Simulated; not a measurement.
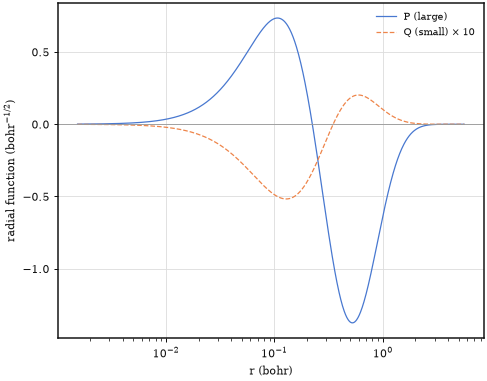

As³⁺ (Z = 33, 30 electrons) in the configuration [Ar] 3d10 4s2. The calculation used the in-house radial solver at this level: Dirac Kohn-Sham, PBE, spin-unpolarised, spherical densities, finite nucleus.

The plot shows the large and small radial components of the 3p3/2 spinor.

> Read the plot.

The spinor has κ = −2: the large component has l = 1 and 1 radial node (r = 0.224 bohr), the small one has l = 2. The small component carries 0.058 % of the norm; ⟨r⟩ = 0.620 bohr and the eigenvalue is −166.4 eV.

Time and hardware: the run behind this took 0.09 s on one thread (processor not recorded).
